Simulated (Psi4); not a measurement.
# M06-2X/def2-TZVPP run of O3 (ozone)

Aim: the energy change on altering one bond length of O3 (ozone) at M06-2X/def2-TZVPP, from 2 runs. 

Program for the calculation: Psi4 1.11.

4 further runs of the same task are left out: 3 that didn't finish, 1 set aside as unsound or not needed.

**Measured values to compare with.**

NIST CCCBDB quotes, for the gas: dipole moment 0.53 D.

How close the calculation comes is told below.

**1. The molecule**

The species is O3 (3 atoms), meant as a singlet with charge 0. SMILES: `O=[O+][O-]`. Geometry: relaxed at PBE0-D4/def2-TZVP.

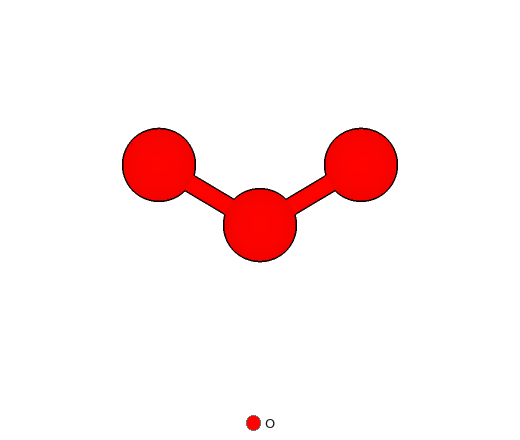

The structure, seen from a chosen angle (oxygen red).

**2. The energy at M06-2X/def2-TZVPP**

job.in

```
memory 1600 MB

molecule {
  O      0.848700    -0.535900     0.409500
  O     -0.228900    -0.317600    -0.159400
  O     -0.619800     0.853500    -0.250100
  symmetry c1
}

set basis def2-TZVPP
set reference rks
set puream true
set e_convergence 1e-09
set d_convergence 1e-08
set scf_type pk
set dft_radial_points 99
set dft_spherical_points 590

energy_value, wavefunction = energy('m06-2x', return_wfn=True)
oeprop(wavefunction, 'DIPOLE', 'QUADRUPOLE', 'LOWDIN_CHARGES')
print_variables()
```

Run with:

```bash
$ psi4 job.in job.out -n 1
```

job.out:

```text
[...]
  Running in c1 symmetry.
[...]
  Nuclear repulsion =   70.641648328371076
[...]
  Multiplicity = 1
[...]
  Nalpha       = 12
  Nbeta        = 12
[...]
    Number of basis functions: 93
[...]
   @RKS iter   1:  -225.27135858235789   -1.87593e-01   6.95851e-03 DIIS/ADIIS
[...]
   @RKS iter  12:  -225.40804585548628   -7.10543e-13   1.17295e-09 DIIS
[...]
    Orbital Energies [Eh]
    ---------------------
    Doubly Occupied:
       1A    -19.949678     2A    -19.754003     3A    -19.753963
       4A     -1.534792     5A     -1.241610     6A     -0.895153
       7A     -0.707012     8A     -0.706702     9A     -0.687780
      10A     -0.442949    11A     -0.429694    12A     -0.427700
[...]
  @RKS Final Energy:  -225.40804585548628
   => Energetics <=
    Nuclear Repulsion Energy =             70.6416483283710761
    One-Electron Energy =                -448.8695181861779702
    Two-Electron Energy =                 165.0877711223626818
    DFT Exchange-Correlation Energy =     -12.2679471200420345
    Empirical Dispersion Energy =           0.0000000000000000
    VV10 Nonlocal Energy =                  0.0000000000000000
    Total Energy =                       -225.4080458554862787
[...]
 Multipole Moments:
 ------------------------------------------------------------------------------------
     Multipole            Electronic (a.u.)      Nuclear  (a.u.)        Total (a.u.)
 ------------------------------------------------------------------------------------
 L = 1.  Multiply by 2.5417464519 to convert [e a0] to [Debye]
 Dipole X            :         -0.1921571            0.0000000           -0.1921571
 Dipole Y            :         -0.2209535            0.0000000           -0.2209535
 Dipole Z            :          0.0000000            0.0000000            0.0000000
 Magnitude           :                                                    0.2928221
 L = 2.  Multiply by 1.3450342976 to convert [e a0^2] to [Debye ang]
 Quadrupole XX       :        -52.5151570           40.0777250          -12.4374320
 Quadrupole XY       :         28.7507956          -28.1926187            0.5581770
[...]
```

Run time: 25 s. Hardware: 1 thread of Intel Xeon Platinum 8259CL at 2.50GHz (Skylake/Cascade Lake), shared host; peak memory 0.85 GiB.

**3. The distorted shape: energy and forces at M06-2X/def2-TZVPP**

o3.json

```json
{
  "schema_name": "qcschema_input",
  "schema_version": 1,
  "molecule": {
    "schema_name": "qcschema_molecule",
    "schema_version": 2,
    "symbols": ["O", "O", "O"],
    "geometry": [2.49025841, -3.66841761, 0.97952442, 0.45388954, -3.2558904, -0.09554077, -1.17125225, 1.61288125, -0.4726205],
    "molecular_charge": 0,
    "molecular_multiplicity": 1,
    "fix_symmetry": "c1",
    "fix_com": true,
    "fix_orientation": true
  },
  "driver": "gradient",
  "model": {
    "method": "m06-2x",
    "basis": "def2-TZVPP"
  },
  "keywords": {
    "puream": true,
    "e_convergence": 1e-09,
    "d_convergence": 1e-08,
    "scf_type": "pk",
    "dft_radial_points": 99,
    "dft_spherical_points": 590,
    "scf_properties": ["LOWDIN_CHARGES", "MAYER_INDICES", "DIPOLE"]
  }
}
```

Run with:

```bash
$ psi4 --qcschema o3.json -n 1 --memory 1600MB
```

stdout:

```text
[...]
  Running in c1 symmetry.
[...]
  Nuclear repulsion =   49.506781135378070
[...]
  Multiplicity = 1
[...]
  Nalpha       = 12
  Nbeta        = 12
[...]
    Number of basis functions: 93
[...]
   @RKS iter   1:  -223.66626915999677    5.72695e-01   1.39891e-02 ADIIS/DIIS
[...]
   @RKS iter  23:  -225.23628159914097   -7.95808e-13   6.90586e-09 DIIS
[...]
    Orbital Energies [Eh]
    ---------------------
    Doubly Occupied:
       1A    -19.792509     2A    -19.789363     3A    -19.782202
       4A     -1.392203     5A     -1.076256     6A     -0.925349
       7A     -0.614132     8A     -0.608549     9A     -0.582408
      10A     -0.465880    11A     -0.464185    12A     -0.352696
[...]
  @RKS Final Energy:  -225.23628159914097
   => Energetics <=
    Nuclear Repulsion Energy =             49.5067811353780698
    One-Electron Energy =                -407.7479749895234136
    Two-Electron Energy =                 145.1696936736033479
    DFT Exchange-Correlation Energy =     -12.1647814185989507
    Empirical Dispersion Energy =           0.0000000000000000
    VV10 Nonlocal Energy =                  0.0000000000000000
    Total Energy =                       -225.2362815991409661
[...]
 Multipole Moments:
 ------------------------------------------------------------------------------------
     Multipole            Electronic (a.u.)      Nuclear  (a.u.)        Total (a.u.)
 ------------------------------------------------------------------------------------
 L = 1.  Multiply by 2.5417464519 to convert [e a0] to [Debye]
 Dipole X            :        -14.1949171           14.1831656           -0.0117515
 Dipole Y            :         42.4959978          -42.4914141            0.0045837
 Dipole Z            :         -3.2968758            3.2909052           -0.0059706
 Magnitude           :                                                    0.0139555
[...]
  -Total Gradient:
     Atom            X                  Y                   Z
    ------   -----------------  -----------------  -----------------
       1        0.067039901846    -0.013662773226     0.035383869266
       2       -0.067006181736     0.013706554116    -0.035360705887
       3       -0.000040746841    -0.000043246647    -0.000026967216
[...]
```

The result, in JSON:

```text
{
 "driver": "gradient",
 "model": {
  "method": "m06-2x",
  "basis": "def2-TZVPP"
 },
 "success": true,
 "return_result": [0.06703990184599934, -0.013662773226305401, 0.03538386926554879, -0.06700618173637302, 0.013706554115999359, -0.03536070588706301, -4.0746841410231886e-05, -4.3246647484077895e-05, -2.696721643955866e-05],
 "properties": {
  "calcinfo_nbasis": 93,
  "calcinfo_nmo": 93,
  "calcinfo_nalpha": 12,
  "calcinfo_nbeta": 12,
  "calcinfo_natom": 3,
  "nuclear_repulsion_energy": 49.50678113537807,
  "return_energy": -225.23628159914097,
  "return_gradient": [0.06703990184599934, -0.013662773226305401, 0.03538386926554879, -0.06700618173637302, 0.013706554115999359, -0.03536070588706301, -4.0746841410231886e-05, -4.3246647484077895e-05, -2.696721643955866e-05],
  "scf_one_electron_energy": -407.7479749895234,
  "scf_two_electron_energy": 145.16969367360335,
  "scf_xc_energy": -12.16478141859895,
  "scf_dipole_moment": [-0.011751472694980336, 0.004583748797053033, -0.0059706000832746575],
  "scf_total_energy": -225.23628159914097,
  "scf_total_gradient": [0.06703990184599934, -0.013662773226305401, 0.03538386926554879, -0.06700618173637302, 0.013706554115999359, -0.03536070588706301, -4.0746841410231886e-05, -4.3246647484077895e-05, -2.696721643955866e-05],
  "scf_iterations": 23
 }
}
```

Run time: 40 s. Hardware: 1 thread of Intel Xeon Platinum 8259CL at 2.50GHz (Skylake/Cascade Lake), shared host; peak memory 0.76 GiB.

**4. What came out**

Level: M06-2X/def2-TZVPP.

```
                                                         quantity          value
                                        first shape: total energy  -225.40805 Eh
                                       first shape: dipole moment         0.74 D
                                         first shape: HOMO energy      -11.64 eV
                                         first shape: LUMO energy       -3.60 eV
                                       first shape: HOMO–LUMO gap        8.04 eV
                                    distorted shape: total energy  -225.23628 Eh
                                   distorted shape: dipole moment         0.04 D
                                     distorted shape: HOMO energy       -9.60 eV
                                     distorted shape: LUMO energy       -5.50 eV
                                   distorted shape: HOMO–LUMO gap        4.10 eV
                        distorted shape: largest force on an atom     3.961 eV/Å
energy change with the O2–O3 bond stretched from 1.238 to 2.724 Å       4.674 eV
```

With the O2–O3 bond stretched from 1.238 to 2.724 Å the energy rises by 4.67 eV (451 kJ/mol). The first shape isn't relaxed at this level, so the change isn't measured from a minimum. A restricted reference can't describe the breaking bond well at this length. The measured dipole moment is 0.53 D (NIST CCCBDB); the computed value is 0.21 D (40 %) too high.
